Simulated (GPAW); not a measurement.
# RbCl: electron bands

RbCl (space group Pm3̄m, No. 221), with a = 3.936 Å. The plot shows bands taken from an LDA calculation by GPAW (a plane-wave cutoff of 450 eV). Dots are the computed points. Zero is the top of the valence band.

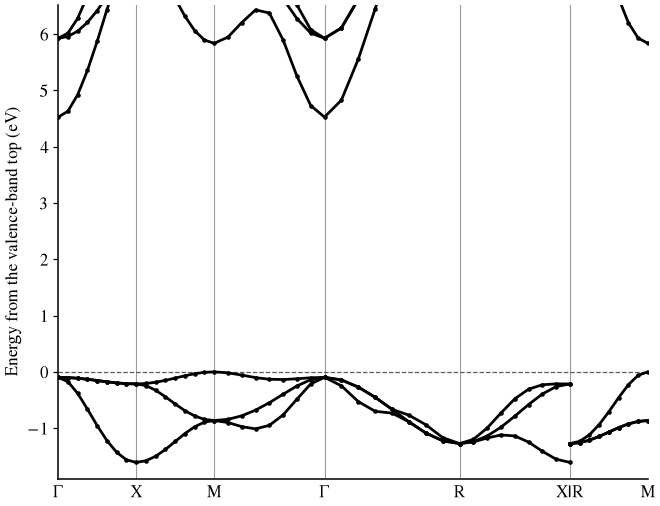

## Read from the plot

1. Where on the path is the highest filled state?
2. Where does the lowest empty state lie?
3. Is the gap on this path direct, and how large is it?

## Answers

1. At M.
2. At Γ.
3. Indirect, 4.53 eV; the smallest vertical gap is 4.62 eV.

LDA as a rule gives too small a gap, so the measured one is probably larger. RbCl normally takes another structure (Fm3̄m).

Wall times in the study that this comes from, which may hold more runs than are used here (GPAW, LDA, RbCl, 2 atoms, cutoff 450 eV), all on 4 MPI ranks of Arm Neoverse V2, shared host:

| run | k-mesh | wall time |
| --- | --- | --- |
| SCF | 6×6×6 | 3.6 s |
| bands | – | 4.6 s |

Each time is that of one step. Some steps read the files of earlier runs, which need not all be listed here.
